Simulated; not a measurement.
# HfO₂: vibrational heat capacity

HfO₂, tetragonal, space group P4₂/mnm (No. 136), a = 4.789 Å and c = 3.186 Å. The phonons behind the curve were computed with LDA by linear response on a 2 × 2 × 4 mesh of wavevectors, at the computed lattice constants.

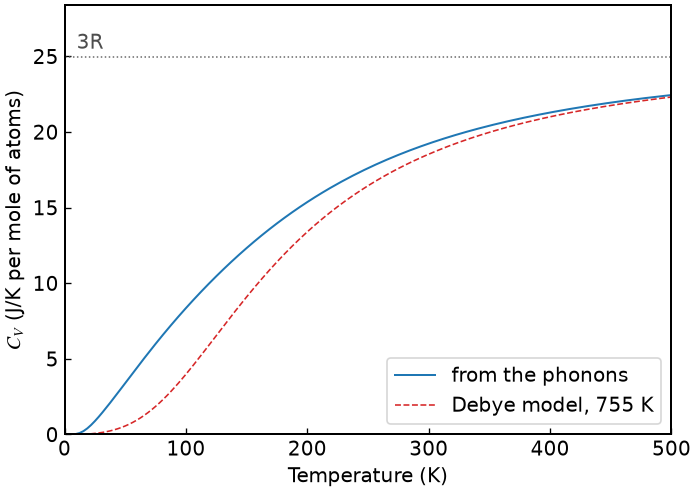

At 300 K the heat capacity is 19.2 J/K per mole of atoms, 77 % of the classical 3R = 24.9. It passes half of the classical value at 152 K. The highest phonon frequency is 807 cm⁻¹, which corresponds to 1161 K: far below that temperature the stiffest modes are hardly excited. The dashed line is a Debye model with 755 K, taken from the second moment of the spectrum. It departs most near 94 K, where it is 4.4 J/K lower than the sum over the computed modes. The calculation is harmonic and at constant volume, so a measured heat capacity at constant pressure lies somewhat higher at high temperature.

HfO₂ normally takes another structure (P2₁/c).

Measured cost: 3.4 min on 2 threads of AMD EPYC 9R45 (Zen 5), shared host (DFPT phonons, LDA, HfO2, 6 atoms, k-mesh 4×4×8, cutoff 420 eV, q-mesh 2×2×4).
